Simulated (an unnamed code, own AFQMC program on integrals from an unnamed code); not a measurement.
# CH2N (doublet): quantum Monte Carlo beside coupled cluster at distance H1–H2 along a hydrogen transfer = 0.860 Å, cc-pVTZ

How near does AFQMC come to the top of the ladder for CH2N (doublet)?

Program: unnamed code, Gaussian basis, and an in-house AFQMC program on its integrals; all values are calculated. Level of theory: cc-pVTZ, frozen cores. These are calculated values, not measurements.

To be run: PBE (unrestricted); CCSD(T) on UHF; r2SCAN (unrestricted); PBE0 (unrestricted); B3LYP (unrestricted); wB97M-V (unrestricted); B2PLYP (unrestricted); CCSDT(Q) on UHF; Phaseless AFQMC, CISD trial on UHF.

## 1. What is computed

The geometry derives from fragments relaxed apart (PBE0/def2-TZVP) and kept rigid, so it is no stationary point. A hydrogen atom is moved between rigid fragments.

4 atoms, charge 0, spin multiplicity 2.

Atoms are counted from 1 here; the program's logs count them from 0.

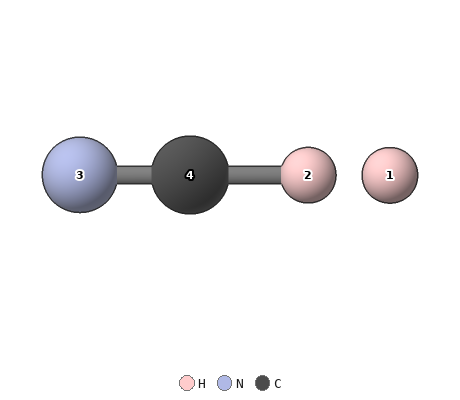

The geometry (hydrogen pink, nitrogen light blue, carbon dark grey); atoms are numbered from 1 in the order of the file.

## 2. PBE (unrestricted)

Contents of in.yaml:

```yaml
crystal:
  periodic: [false, false, false]
  atoms:
    - {symbol: H, position_ang: [0.000000, 0.000000, -1.556521]}
    - {symbol: H, position_ang: [0.000000, 0.000000, -0.696521]}
    - {symbol: N, position_ang: [0.000000, 0.000000, 1.706563]}
    - {symbol: C, position_ang: [0.000000, 0.000000, 0.546479]}
basis:
  gaussian: {orbitals: cc-pVTZ}
magnetization: {spin_polarized: true, initial_magnetization: 1}
hamiltonian: {xc: {name: PBE}}
output: {orbitals: {seedname: orbitals}}
```

On the command line:

```console
dft run in.yaml --threads 1 --pin off --events-out ev --progress --plain --max-ram 5632MiB --backend cpu
```

Standard output:

```text
Functional definition: PBE
  name "PBE"
  cite "Perdew, Burke & Ernzerhof, Phys. Rev. Lett. 77, 3865 (1996) doi:10.1103/PhysRevLett.77.3865"
  parent pbe
  parameter kappa = 0.804
  parameter beta = 0.06672455060314922
  exchange = pbe_x(kappa = kappa, mu = beta*pi^2/3)
  correlation = pbe_c(beta = beta)
459 factors; their error is unknown
mean field evaluation 1: about -2548.2003 eV, gradient 3.3e1 eV
mean field evaluation 2: about -2510.9444 eV, gradient 8.3e1 eV
mean field evaluation 4: about -2552.5446 eV, gradient 7.0e0 eV
mean field evaluation 8: about -2552.8914 eV, gradient 1.5e-1 eV
mean field evaluation 16: about -2552.8830 eV, gradient 3.6e-5 eV
mean field -2552.88295562 eV, -93.8167182130 hartree, gradient 3.6e-5 eV, S^2 0.755757; 0 other end points of the search recorded, 0 dependent functions left out
reference -2552.88298246 eV, -93.8167191992 hartree; 8, 7 occupied and 80, 81 virtual orbitals, 459 factors
Total energy: -2552.88298246 eV, -93.8167191992 hartree
```

It took 0.91 s on 1 thread of AMD EPYC 7R13 (Zen 3), shared host; peak memory 1.8 GiB.

From the report: ⟨S²⟩ of the determinant 0.756 (pure doublet: 0.75).

## 3. CCSD(T) on UHF

Changes to in.yaml since step 2:

```diff
@@ -10,3 +10,2 @@
 magnetization: {spin_polarized: true, initial_magnetization: 1}
-hamiltonian: {xc: {name: PBE}}
-output: {orbitals: {seedname: orbitals}}
+correlation: {method: ccsd_t, electrons: outside_noble_gas, hamiltonian_folder: ham}
```

On the command line:

```console
dft run in.yaml --threads 1 --pin off --events-out ev --progress --plain --max-ram 16896MiB --backend cuda --devices 0, --max-vram 18GiB
```

Standard output, shortened:

```text
Functional definition: HF
  name "HF"
  cite "Fock, Z. Phys. 61, 126 (1930) doi:10.1007/BF01340294"
  parent pbe
[...]
503 factors; integrals over basis functions are off by at most 1.3e-3 eV
[...]
mean field -2540.35367811 eV, -93.3562757570 hartree, gradient 5.0e-6 eV, S^2 0.984835; 1 other end points of the search recorded, 0 dependent functions left out
determinant -2540.35367811 eV, -93.3562757570 hartree, with singles and doubles -2550.26380580 eV, -93.7204662323 hartree
determinant -2537.01927764 eV, -93.2337388000 hartree, with singles and doubles -2546.35717702 eV, -93.5769002727 hartree
2 core orbitals not correlated: weight in the atoms' cores, before any rotation towards them, 1.000 or more for the frozen orbitals, at most 0.000 for the correlated occupied ones
reference -2540.35367811 eV, -93.3562757570 hartree; 6, 5 occupied and 80, 81 virtual orbitals, 503 factors
second order -9.17345725 eV of doubles, -0.00000000 eV of singles
cycle   1  -9.80770618 eV  change   -6.4e-1 eV  update   2.3e-2
[...]
cycle  10  -9.84965355 eV  change   -5.3e-6 eV  update   9.6e-6
perturbative correction -0.51832870 eV, -0.0190482285 hartree
Total energy: -2550.72166037 eV, -93.7372920772 hartree
```

It took 2.1 s on 1 × NVIDIA H100 80GB HBM3 with 1 thread of AMD EPYC 7R13 (Zen 3), shared host; peak host memory 1.8 GiB.

From the report: ⟨S²⟩ of the determinant 0.985 (pure doublet: 0.75); correlation -10.3680 eV; T1 0.051; largest double amplitude 0.09.

This run also writes the integrals to the folder ham.

## 4. r2SCAN (unrestricted)

Changes to in.yaml since step 3:

```diff
@@ -10,2 +10,2 @@
 magnetization: {spin_polarized: true, initial_magnetization: 1}
-correlation: {method: ccsd_t, electrons: outside_noble_gas, hamiltonian_folder: ham}
+hamiltonian: {xc: {name: r2SCAN}}
```

On the command line:

```console
dft run in.yaml --threads 1 --pin off --events-out ev --progress --plain --max-ram 5632MiB --backend cpu
```

Standard output:

```text
Functional definition: r2SCAN
  name "r2SCAN"
  cite "Furness, Kaplan, Ning, Perdew & Sun, J. Phys. Chem. Lett. 11, 8208 (2020) doi:10.1021/acs.jpclett.0c02405"
  cite "Furness, Kaplan, Ning, Perdew & Sun, J. Phys. Chem. Lett. 11, 9248 (2020) doi:10.1021/acs.jpclett.0c03077"
  parent r2scan
  parameter k0 = 0.174
  parameter k1 = 0.065
  parameter a1 = 4.9479
  exchange = r2scan_x(k0 = k0, k1 = k1, a1 = a1)
  correlation = r2scan_c
459 factors; their error is unknown
mean field evaluation 1: about -2550.5241 eV, gradient 3.1e1 eV
mean field evaluation 2: about -2521.2311 eV, gradient 7.6e1 eV
mean field evaluation 4: about -2554.3274 eV, gradient 4.9e0 eV
mean field evaluation 8: about -2554.5060 eV, gradient 1.7e-1 eV
mean field evaluation 16: about -2554.4978 eV, gradient 6.2e-4 eV
mean field -2554.49781873 eV, -93.8760633374 hartree, gradient 1.5e-5 eV, S^2 0.763037; 0 other end points of the search recorded, 0 dependent functions left out
reference -2554.49782702 eV, -93.8760636423 hartree; 8, 7 occupied and 80, 81 virtual orbitals, 459 factors
Total energy: -2554.49782702 eV, -93.8760636423 hartree
```

It took 1.8 s on 1 thread of AMD EPYC 7R13 (Zen 3), shared host; peak memory 1.8 GiB.

From the report: ⟨S²⟩ of the determinant 0.763 (pure doublet: 0.75).

## 5. PBE0 (unrestricted)

Changes to in.yaml since step 4:

```diff
@@ -10,2 +10,3 @@
 magnetization: {spin_polarized: true, initial_magnetization: 1}
-hamiltonian: {xc: {name: r2SCAN}}
+hamiltonian: {xc: {name: PBE0}}
+output: {orbitals: {seedname: orbitals}}
```

Same command.

Standard output:

```text
Functional definition: PBE0
  name "PBE0"
  cite "Adamo & Barone, J. Chem. Phys. 110, 6158 (1999) doi:10.1063/1.478522"
  cite "Perdew, Burke & Ernzerhof, Phys. Rev. Lett. 77, 3865 (1996) doi:10.1103/PhysRevLett.77.3865"
  parent pbe
  parameter a = 0.25
  parameter kappa = 0.804
  parameter beta = 0.06672455060314922
  exchange = (1 - a)*pbe_x(kappa = kappa, mu = beta*pi^2/3) + a*exact_x
  correlation = pbe_c(beta = beta)
471 factors; their error is unknown
mean field evaluation 1: about -2549.4147 eV, gradient 2.8e1 eV
mean field evaluation 2: about -2534.7346 eV, gradient 6.0e1 eV
mean field evaluation 4: about -2552.6643 eV, gradient 2.8e0 eV
mean field evaluation 8: about -2552.7213 eV, gradient 1.1e-1 eV
mean field evaluation 16: about -2552.7213 eV, gradient 3.1e-5 eV
mean field -2552.72131681 eV, -93.8107780963 hartree, gradient 3.1e-5 eV, S^2 0.762021; 0 other end points of the search recorded, 0 dependent functions left out
reference -2552.72133781 eV, -93.8107788678 hartree; 8, 7 occupied and 80, 81 virtual orbitals, 471 factors
Total energy: -2552.72133781 eV, -93.8107788678 hartree
```

It took 0.91 s on 1 thread of AMD EPYC 7R13 (Zen 3), shared host; peak memory 1.8 GiB.

From the report: ⟨S²⟩ of the determinant 0.762 (pure doublet: 0.75).

## 6. B3LYP (unrestricted)

Changes to in.yaml since step 5:

```diff
@@ -10,3 +10,2 @@
 magnetization: {spin_polarized: true, initial_magnetization: 1}
-hamiltonian: {xc: {name: PBE0}}
-output: {orbitals: {seedname: orbitals}}
+hamiltonian: {xc: {name: B3LYP}}
```

Launched as before.

Standard output, shortened:

```text
Functional definition: B3LYP
  name "B3LYP"
  cite "Stephens, Devlin, Chabalowski & Frisch, J. Phys. Chem. 98, 11623 (1994) doi:10.1021/j100096a001"
  cite "Becke, Phys. Rev. A 38, 3098 (1988) doi:10.1103/PhysRevA.38.3098"
  cite "Lee, Yang & Parr, Phys. Rev. B 37, 785 (1988) doi:10.1103/PhysRevB.37.785"
  cite "Vosko, Wilk & Nusair, Can. J. Phys. 58, 1200 (1980) doi:10.1139/p80-159"
[...]
459 factors; their error is unknown
[...]
mean field -2556.07167775 eV, -93.9339015897 hartree, gradient 6.6e-5 eV, S^2 0.759150; 0 other end points of the search recorded, 0 dependent functions left out
reference -2556.07186112 eV, -93.9339083285 hartree; 8, 7 occupied and 80, 81 virtual orbitals, 459 factors
Total energy: -2556.07186112 eV, -93.9339083285 hartree
```

Wall time 0.97 s (1 thread of AMD EPYC 7R13 (Zen 3), shared host); peak memory 1.8 GiB.

From the report: ⟨S²⟩ of the determinant 0.759 (pure doublet: 0.75).

## 7. wB97M-V (unrestricted)

Changes to in.yaml since step 6:

```diff
@@ -10,2 +10,3 @@
 magnetization: {spin_polarized: true, initial_magnetization: 1}
-hamiltonian: {xc: {name: B3LYP}}
+hamiltonian: {xc: {name: wB97M-V}}
+output: {orbitals: {seedname: orbitals}}
```

The command is unchanged.

Standard output, shortened:

```text
Functional definition: wB97M-V
  name "wB97M-V"
  cite "Mardirossian & Head-Gordon, J. Chem. Phys. 144, 214110 (2016) doi:10.1063/1.4952647"
  cite "Becke, J. Chem. Phys. 107, 8554 (1997) doi:10.1063/1.475007"
  cite "Vydrov & Van Voorhis, J. Chem. Phys. 133, 244103 (2010) doi:10.1063/1.3521275"
  # Of w^i u^j: cxij and so on, Table III.
[...]
  gx(w, u) = 1 - cx + cx01*u + cx10*w
  gss(w, u) = css00 + css04*u^4 + css10*w + css20*w^2 + css43*w^4*u^3
  gos(w, u) = cos00 + cos10*w + (cos20 + cos21*u)*w^2 + (cos60 + cos61*u)*w^6
[...]
      + integral(e_c_pw_mod_opposite_spin*gos(b97_w_opposite, b97_u_opposite)) + vv10(b, c)
459 factors; their error is unknown
108 factors; integrals over basis functions are off by at most 5.2e-5 eV
[...]
mean field -2554.75570755 eV, -93.8855405769 hartree, gradient 4.2e-5 eV, S^2 0.757679; 0 other end points of the search recorded, 0 dependent functions left out
reference -2554.75573581 eV, -93.8855416155 hartree; 8, 7 occupied and 80, 81 virtual orbitals, 459 factors
Total energy: -2554.75573581 eV, -93.8855416155 hartree
```

It took 2.9 s on 1 thread of AMD EPYC 7R13 (Zen 3), shared host; peak memory 1.8 GiB.

From the report: ⟨S²⟩ of the determinant 0.758 (pure doublet: 0.75).

## 8. B2PLYP (unrestricted)

Changes to in.yaml since step 7:

```diff
@@ -10,3 +10,3 @@
 magnetization: {spin_polarized: true, initial_magnetization: 1}
-hamiltonian: {xc: {name: wB97M-V}}
-output: {orbitals: {seedname: orbitals}}
+hamiltonian: {xc: {name: B2PLYP}}
+correlation: {electrons: outside_noble_gas}
```

Same command.

Standard output, shortened:

```text
Functional definition: B2PLYP
  name "B2PLYP"
  cite "Grimme, J. Chem. Phys. 124, 034108 (2006) doi:10.1063/1.2148954"
  cite "Becke, Phys. Rev. A 38, 3098 (1988) doi:10.1103/PhysRevA.38.3098"
  cite "Lee, Yang & Parr, Phys. Rev. B 37, 785 (1988) doi:10.1103/PhysRevB.37.785"
[...]
503 factors; integrals over basis functions are off by at most 1.3e-3 eV
[...]
mean field -2550.60846735 eV, -93.7331323105 hartree, gradient 6.6e-6 eV, S^2 0.777516; 0 other end points of the search recorded, 0 dependent functions left out
2 core orbitals not correlated: weight in the atoms' cores, before any rotation towards them, 1.000 or more for the frozen orbitals, at most 0.000 for the correlated occupied ones
reference -2550.60858596 eV, -93.7331366693 hartree; 6, 5 occupied and 80, 81 virtual orbitals, 503 factors
second order -12.25516212 eV of doubles, -0.00000000 eV of singles
Total energy: -2553.91747973 eV, -93.8547362726 hartree
```

Run time: 1.2 s. Hardware: 1 thread of AMD EPYC 7R13 (Zen 3), shared host; peak memory 1.8 GiB.

From the report: ⟨S²⟩ of the determinant 0.778 (pure doublet: 0.75).

## 9. CCSDT(Q) on UHF

Changes to in.yaml since step 8:

```diff
@@ -10,3 +10,2 @@
 magnetization: {spin_polarized: true, initial_magnetization: 1}
-hamiltonian: {xc: {name: B2PLYP}}
-correlation: {electrons: outside_noble_gas}
+correlation: {method: ccsdt_q, electrons: outside_noble_gas}
```

On the command line:

```console
dft run in.yaml --threads 1 --pin off --events-out ev --progress --plain --max-ram 16896MiB --backend cuda --devices 0, --max-vram 18GiB
```

Standard output, shortened:

```text
Functional definition: HF
  name "HF"
  cite "Fock, Z. Phys. 61, 126 (1930) doi:10.1007/BF01340294"
  parent pbe
[...]
1031 factors; integrals over basis functions are off by at most 2.3e-7 eV
[...]
mean field -2540.35369497 eV, -93.3562763764 hartree, gradient 4.5e-6 eV, S^2 0.984836; 1 other end points of the search recorded, 0 dependent functions left out
determinant -2540.35369497 eV, -93.3562763764 hartree, with singles and doubles -2550.26383897 eV, -93.7204674512 hartree
determinant -2537.01928809 eV, -93.2337391839 hartree, with singles and doubles -2546.35721257 eV, -93.5769015791 hartree
2 core orbitals not correlated: weight in the atoms' cores, before any rotation towards them, 1.000 or more for the frozen orbitals, at most 0.000 for the correlated occupied ones
reference -2540.35369497 eV, -93.3562763764 hartree; 6, 5 occupied and 80, 81 virtual orbitals, 1031 factors
second order -9.17347484 eV of doubles, -0.00000000 eV of singles
cycle   1  -9.12418800 eV  change    4.9e-2 eV  update   1.2e-1
[...]
cycle  21  -10.38890301 eV  change    9.7e-7 eV  update   4.1e-7
perturbative correction -0.04980392 eV, -0.0018302605 hartree
Total energy: -2550.79240191 eV, -93.7398917808 hartree
```

Run time: 13 s. Hardware: 1 × NVIDIA H100 80GB HBM3 with 1 thread of AMD EPYC 7R13 (Zen 3), shared host; peak host memory 1.8 GiB.

From the report: ⟨S²⟩ of the determinant 0.985 (pure doublet: 0.75); correlation -10.4387 eV; T1 0.054; largest double amplitude 0.10.

## 10. Phaseless AFQMC, CISD trial on UHF

It reads the integrals that the CCSD(T) run on this determinant wrote.

On the command line:

```console
afqmc ham --method phaseless --trial cisd --walkers 1600 --populations 20 --least-time 60 --time-step 0.005 --steps-per-block 50 --equilibration-blocks 28 --max-blocks 4000 --target-error 0.0002 --factor-cut 1e-05 --start spin_pure --seed 2187 --release-times 0.24,0.51,0.99,1.62,2.4 --release-step 0.03 --release-every 3 --taylor-order 6
```

Standard output:

```text
orbitals 86  electrons 6 5  factors 503 of 503
reference energy -93.35627576 Eh
CCSD correlation -0.36196807 Eh in 13 cycles, weight of the determinant in the CISD state 0.8242
energy of the start -93.697295 Eh
 block  time / (1/Eh)  mean weight  energy / Eh
     1     0.250  1.0002  -93.709196
     2     0.500  1.0003  -93.719896
     3     0.750  0.9998  -93.726191
     4     1.000  0.9995  -93.733101
     5     1.250  1.0004  -93.735003
     6     1.500  0.9998  -93.735765
     7     1.750  0.9999  -93.738760
     8     2.000  1.0001  -93.739275
     9     2.250  0.9994  -93.738334
    10     2.500  1.0002  -93.738145
    19     4.750  1.0002  -93.739315
    28     7.000  0.9998  -93.740143
    37     9.250  1.0007  -93.736620
    46    11.500  0.9999  -93.735337
    55    13.750  0.9992  -93.737608
    64    16.000  0.9992  -93.741952
    73    18.250  1.0001  -93.738624
    82    20.500  0.9996  -93.740431
    91    22.750  0.9997  -93.736600
   100    25.000  0.9999  -93.736291
   109    27.250  0.9999  -93.739204
   118    29.500  1.0013  -93.741074
   127    31.750  0.9994  -93.734919
   136    34.000  0.9994  -93.741871
   145    36.250  0.9995  -93.742693
   154    38.500  0.9990  -93.742011
   163    40.750  0.9999  -93.741925
   172    43.000  0.9999  -93.739029
   181    45.250  1.0001  -93.736087
   190    47.500  1.0004  -93.735986
   199    49.750  1.0002  -93.738040
   208    52.000  1.0005  -93.737129
   217    54.250  0.9998  -93.739826
   226    56.500  1.0000  -93.737970
   235    58.750  0.9999  -93.736919
   244    61.000  0.9994  -93.737337
   253    63.250  1.0002  -93.739008
   262    65.500  0.9997  -93.738282
   271    67.750  0.9999  -93.736608
   280    70.000  1.0005  -93.739397
   289    72.250  1.0002  -93.742249
   298    74.500  0.9998  -93.738818
   307    76.750  1.0004  -93.739595
   316    79.000  0.9996  -93.735812
   325    81.250  0.9998  -93.741830
   334    83.500  1.0012  -93.736983
   343    85.750  1.0003  -93.738741
   352    88.000  0.9995  -93.741031
   361    90.250  0.9998  -93.736637
error from the spread of 20 populations
released: time / (1/Eh)  energy / Eh  error  mean overlap
  0.24  -93.739301  0.000198  0.9978
  0.51  -93.739682  0.000168  0.9945
  0.99  -93.740031  0.000179  0.9870
  1.62  -93.739809  0.000190  0.9837
  2.40  -93.740102  0.000295  0.9702
energy -93.738817 +/- 0.000224 Eh
```

Energy -2550.7631 ± 0.0061 eV. Caveats: constraint bias not in the error.

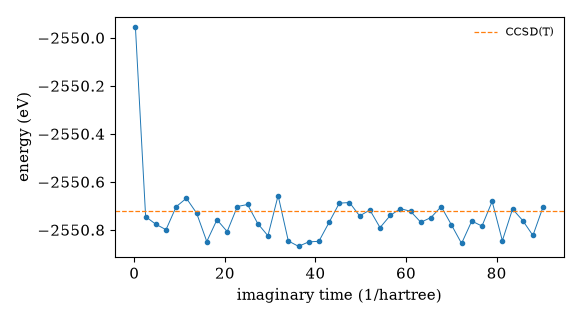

Block energies along the walk.

## 11. AFQMC on the ladder

On the UHF determinant, counted from CCSDT(Q) (a yardstick, not exact):

| level | energy (eV) | from CCSDT(Q) (kJ/mol) | statistical error (kJ/mol) |
| --- | --- | --- | --- |
| HF | -2540.3537 | +1007.2 |  |
| MP2 | -2549.5271 | +122.1 |  |
| CCSD | -2550.2033 | +56.8 |  |
| CCSD(T) | -2550.7217 | +6.8 |  |
| CCSDT | -2550.7426 | +4.8 |  |
| CCSDT(Q) | -2550.7924 | 0.0 |  |
| Phaseless AFQMC, CISD trial, step 0.005, 1600 walkers | -2550.7631 | +2.8 | 0.6 |

The functionals' totals stand on their own zeros and serve differences with other points: PBE -2552.883 eV; r2SCAN -2554.498 eV; PBE0 -2552.721 eV; B3LYP -2556.072 eV; wB97M-V -2554.756 eV; B2PLYP -2553.917 eV.

## 12. What came out

```
                                        quantity              value
                    CCSD(T) on UHF from CCSDT(Q)        +6.8 kJ/mol
Phaseless AFQMC, CISD trial on UHF from CCSDT(Q)  +2.8 ± 0.6 kJ/mol
```

What this shows: On UHF the phaseless walk with the CISD trial lies +2.8 kJ/mol from CCSDT(Q), 5 times its error bar. Error bars are statistical and leave out the constraint, the time step and what remains of the start.
